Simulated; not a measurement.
# Phonon dispersion of Re

Re in the cubic space group Fm3̄m, a = 3.880 Å. The phonons were computed with PBEsol from force constants that density-functional perturbation theory gave on 4 × 4 × 4 wavevectors (a plane-wave cutoff of 420 eV and 16 × 16 × 16 k-points), at the computed lattice constants.

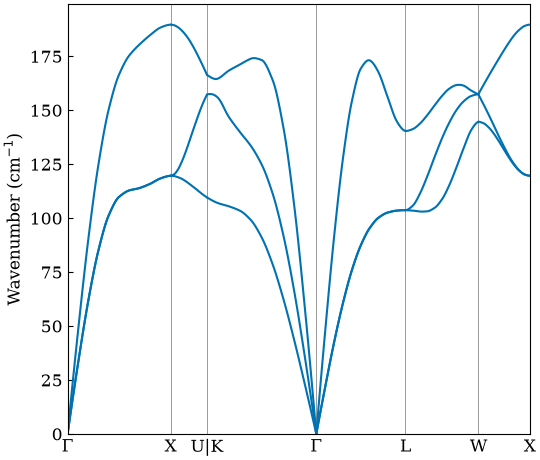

**Which of the acoustic branches coincide along a line from Γ?** Along Γ–X, for example, the two lowest branches coincide: they are the transverse acoustic pair, which reaches 120 cm⁻¹ at X.

**What do the slopes of the acoustic branches at Γ tell?** The slopes of the acoustic branches next to Γ give speeds of sound towards X of 3.7 km/s for the two transverse waves and 5.5 km/s for the longitudinal one.

**How many atoms does the primitive cell hold, judging by the number of branches?** One: there are 3 branches, three for each atom.

**What is the highest frequency on the path, in cm⁻¹ and in THz?** 190 cm⁻¹, which is 5.69 THz.

Re normally takes another structure (P6₃/mmc).

The underlying crystal structure is not the ambient form of Re, or its cell was measured under non-ambient conditions.

Cost of the run (DFPT phonons, PBEsol, Re, 1 atom, k-mesh 16×16×16, cutoff 420 eV, q-mesh 4×4×4): 2.1 min of wall time on 4 threads of Intel Xeon 6975P-C (Granite Rapids), shared host.
